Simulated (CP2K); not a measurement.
**A series of single points on Na2Te**

System: Na2Te (3 atoms in the cell).
Method: Kohn-Sham DFT of a periodic cell, PBEsol, GTH-PBE with UZH-TZVP basis, no spin polarisation (CP2K 2026.2).

The 6 runs differ only in the geometry, by an even scaling of the cell at fixed fractional positions. The structure derives from an entry of the Crystallography Open Database.

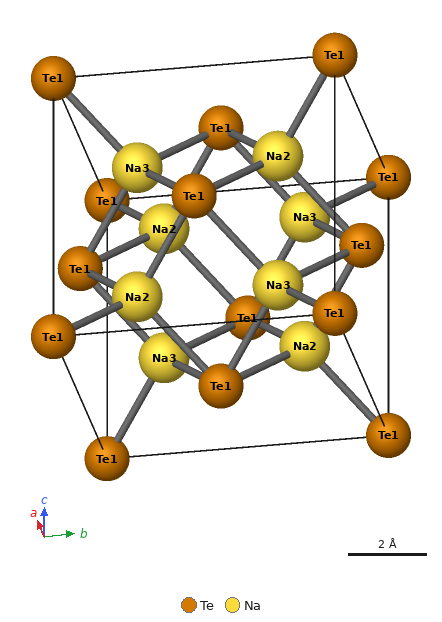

Figure 1. The structure of run 4 (ball-and-stick view of the cell 4 times as large as that of the calculation, set on its symmetry axes, seen at an oblique angle; atoms are numbered from 1 in the order of the input). An atom can appear more than once, as a periodic image.

### Input of run 4
```
&GLOBAL
  PROJECT na2te_eos
  RUN_TYPE ENERGY_FORCE
  PRINT_LEVEL LOW
&END GLOBAL
&FORCE_EVAL
  METHOD QS
  STRESS_TENSOR ANALYTICAL
  &DFT
    BASIS_SET_FILE_NAME BASIS_MOLOPT_UZH
    POTENTIAL_FILE_NAME POTENTIAL_UZH
    WFN_RESTART_FILE_NAME previous-RESTART.kp
    &MGRID
      CUTOFF 1350
      REL_CUTOFF 60
      NGRIDS 4
    &END MGRID
    &QS
      METHOD GPW
      EPS_DEFAULT 1.0E-9
    &END QS
    &KPOINTS
      SCHEME MONKHORST-PACK 6 6 6
      GAMMA_CENTERED T
      SYMMETRY T
      SYMMETRY_BACKEND SPGLIB
    &END KPOINTS
    &SCF
      SCF_GUESS RESTART
      EPS_SCF 1.0E-6
      MAX_SCF 100
      ADDED_MOS 12
      CHOLESKY OFF
      EPS_EIGVAL 1.0E-7
      &DIAGONALIZATION ON
        ALGORITHM STANDARD
      &END DIAGONALIZATION
      &MIXING ON
        METHOD BROYDEN_MIXING
        ALPHA 0.4
        BETA 1.5
        NBUFFER 8
      &END MIXING
      &SMEAR ON
        METHOD FERMI_DIRAC
        ELECTRONIC_TEMPERATURE 580.23
      &END SMEAR
    &END SCF
    &XC
      &XC_FUNCTIONAL
        &GGA_X_PBE_SOL
        &END GGA_X_PBE_SOL
        &GGA_C_PBE_SOL
        &END GGA_C_PBE_SOL
      &END XC_FUNCTIONAL
    &END XC
    &PRINT
      &KPOINTS ON
      &END KPOINTS
      &MULLIKEN ON
      &END MULLIKEN
      &MO ON
        ENERGIES T
        OCCUPATION_NUMBERS T
        &EACH
          QS_SCF 0
        &END EACH
        ADD_LAST NUMERIC
      &END MO
    &END PRINT
  &END DFT
  &SUBSYS
    &CELL
      A 5.2060301878 0.0000000000 0.0000000000
      B 2.6030150939 4.5085543955 0.0000000000
      C 2.6030150939 1.5028514651 4.2507058486
      PERIODIC XYZ
    &END CELL
    &COORD
      SCALED
      Te  0.0000000000 0.0000000000 0.0000000000
      Na  0.7500000000 0.7500000000 0.7500000000
      Na  0.2500000000 0.2500000000 0.2500000000
    &END COORD
    &KIND Te
      BASIS_SET TZVP-MOLOPT-PBE-GTH-q6
      POTENTIAL GTH-PBE-q6
    &END KIND
    &KIND Na
      BASIS_SET TZVP-MOLOPT-PBE-GTH-q9
      POTENTIAL GTH-PBE-q9
    &END KIND
    &PRINT
      &ATOMIC_COORDINATES ON
      &END ATOMIC_COORDINATES
      &CELL ON
      &END CELL
    &END PRINT
  &END SUBSYS
  &PRINT
    &FORCES ON
    &END FORCES
    &STRESS_TENSOR ON
    &END STRESS_TENSOR
  &END PRINT
&END FORCE_EVAL
```

Command:
```bash
OMP_NUM_THREADS=2 cp2k.psmp -i na2te_eos.inp -o na2te_eos.out
```

Run 2 differs from it as follows:
```diff
-      A 5.2060301878 0.0000000000 0.0000000000
-      B 2.6030150939 4.5085543955 0.0000000000
-      C 2.6030150939 1.5028514651 4.2507058486
+      A 5.1018815239 0.0000000000 0.0000000000
+      B 2.5509407619 4.4183590068 0.0000000000
+      C 2.5509407619 1.4727863356 4.1656688206
```

### Results, with one run withheld

| run | volume per atom (Å³) | free energy per atom, from the lowest run given (meV) | pressure (GPa) | gap on the mesh (eV) |
| --- | --- | --- | --- | --- |
| 1 | 30.649 | 7.52 | 1.40 | 2.01 |
| 2 | 31.301 | ? | ? | ? |
| 3 | 31.953 | 0.21 | 0.43 | 1.90 |
| 4 | 33.257 | 0.00 | −0.36 | 1.80 |
| 5 | 33.909 | 2.17 | −0.69 | 1.76 |
| 6 | 34.561 | 5.62 | −0.99 | 1.72 |

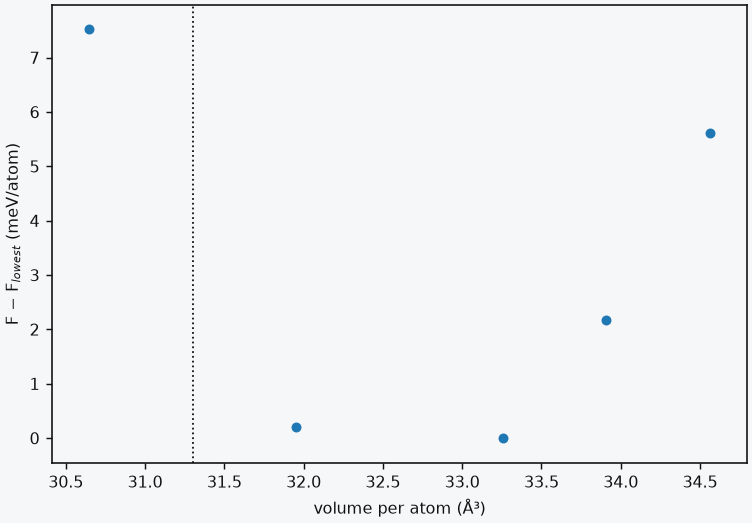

Figure 2. Free energy per atom of the runs given; the dotted line marks run 2.

Fit the runs given and predict run 2.

A cubic polynomial in V^(−2/3) (the Birch–Murnaghan form), fitted to the 5 runs given, misses them by at most 0.01 meV per atom. With x = V^(−2/3) − 0.09756 Å⁻², it reads F = −0.63368 − 339.52 x + 4.6852e+05 x² + 1.17e+05 x³ (meV per atom). At run 2 it gives 2.88 meV per atom, and the run itself gives 2.88. The slope of the fit gives a pressure −dF/dV of 0.89 GPa there, and the run prints 0.89 GPa. The fit has its minimum at 32.635 Å³ per atom, where V d²F/dV² gives 19.6 GPa: the bulk modulus at this level, since symmetry fixes the shape and the positions. The gap on the mesh goes, without turning, from 2.01 eV in run 1 to 1.72 eV in run 6; run 2 has 1.96 eV. These are gaps of this functional on this mesh, which can miss the band edges; they aren't the measured gap.

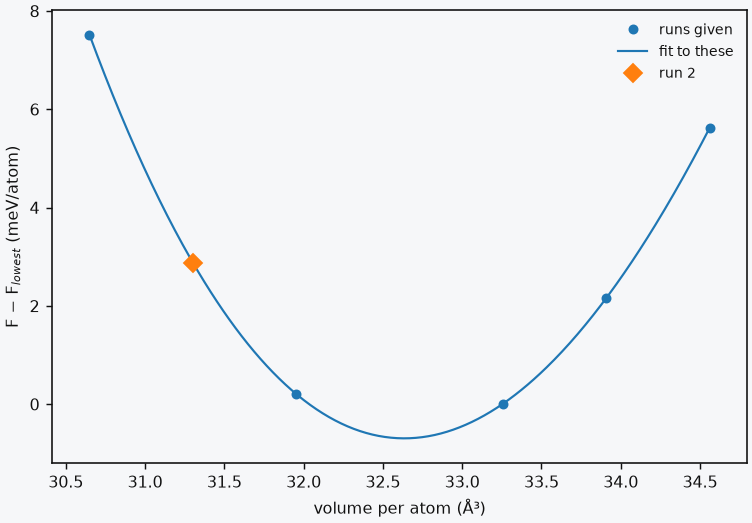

Figure 3. The fit and the withheld run.

### Some lines of the output (run 2)
```
[...]
 CELL| Volume [angstrom^3]:                                            93.902274
 CELL_REF| Volume [angstrom^3]:                                        93.902274
                        Smear method:                                FERMI_DIRAC
  Step     Update method      Time    Convergence         Total energy    Change
  Fermi energy:                                                 0.08013819672115
  Total energy:                                              -103.83749431041601
  Total energy (extrapolated to T->0):                       -103.83749431041198
 MO| E(Fermi):            0.080138 a.u.          2.180671 eV
```

Timing: 6 timed runs behind this (PBEsol single point; inputs of 3 atoms) needed 21 to 27 s of wall time each (median 23 s), on 2 threads of Arm Neoverse V2. The hosts were shared, so the times are rough.
